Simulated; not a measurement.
**C2H3Si (charge +1): single-point calculation**

C2H3Si, charge +1, computed with RKS B3LYP-D4/def2-TZVPP.

The geometry comes from this level: PBE0-D4/def2-TZVP.

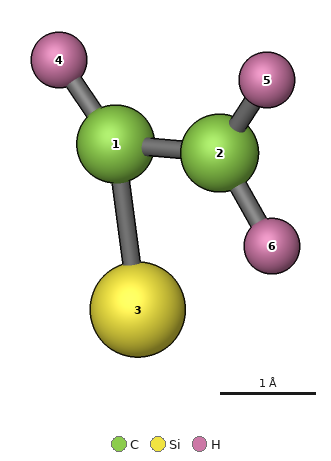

Figure 1. The structure (ball-and-stick view, seen at a tilt; atoms are numbered from 1 in the order of the input). Bond lengths as drawn: C–C 1.34 Å, C–H 1.08 to 1.13 Å and C–Si 1.79 Å.

## Key numbers

- outcome: converged
- total energy: −9992.2323 eV
- mean-field energy: −9992.0905 eV
- dispersion energy: −0.1418 eV
- SCF solution under orbital rotations: stable
- hardware: 2 threads of Intel Xeon @ 2.50GHz, 11 GiB of memory available, shared host
- wall time: 1.8 s (CPU time 3.3 s)
- peak memory: 0.25 GiB

## Input file
```yaml
crystal:
  periodic: [false, false, false]
  atoms:
    - {symbol: C, position_ang: [-0.077638, 0.286000, -0.552381]}
    - {symbol: C, position_ang: [0.645169, -0.817935, -0.316468]}
    - {symbol: Si, position_ang: [-0.579226, 0.184625, 1.164701]}
    - {symbol: H, position_ang: [-0.155131, 0.823522, -1.486351]}
    - {symbol: H, position_ang: [1.283122, -1.382877, -0.995888]}
    - {symbol: H, position_ang: [0.654817, -1.301826, 0.704168]}
basis:
  gaussian: {orbitals: def2-TZVPP}
total_charge: 1
hamiltonian: {xc: {name: B3LYP}, dispersion: d4}
```

Launched with:
```bash
dft run in.yaml --threads 2 --pin off --events-out ev --progress --plain --max-ram 4352MiB
```

## What the program printed
```
Functional definition: B3LYP
  name "B3LYP"
  cite "Stephens, Devlin, Chabalowski & Frisch, J. Phys. Chem. 98, 11623 (1994) doi:10.1021/j100096a001"
  cite "Becke, Phys. Rev. A 38, 3098 (1988) doi:10.1103/PhysRevA.38.3098"
  cite "Lee, Yang & Parr, Phys. Rev. B 37, 785 (1988) doi:10.1103/PhysRevB.37.785"
  cite "Vosko, Wilk & Nusair, Can. J. Phys. 58, 1200 (1980) doi:10.1139/p80-159"
  parameter a0 = 0.2
  parameter ax = 0.72
  parameter ac = 0.81
  exchange = (1 - a0 - ax)*slater_x + ax*b88_x + a0*exact_x
  correlation = (1 - ac)*vwn_rpa_c + ac*lyp_c
828 factors; their error is unknown
mean field evaluation 1: about -9975.7020 eV, gradient 8.1e1 eV
mean field evaluation 2: about -9900.9805 eV, gradient 1.6e2 eV
mean field evaluation 4: about -9991.6935 eV, gradient 1.2e1 eV
mean field evaluation 8: about -9992.0836 eV, gradient 1.9e-1 eV
mean field evaluation 16: about -9992.0903 eV, gradient 2.1e-5 eV
mean field -9992.09025219 eV, -367.2025438858 hartree, gradient 2.1e-5 eV, S^2 0.000000; 0 other end points of the search recorded, 0 dependent functions left out
reference -9992.09046382 eV, -367.2025516631 hartree; 14, 14 occupied and 132, 132 virtual orbitals, 828 factors
Total energy: -9992.23226865 eV, -367.2077628947 hartree
```
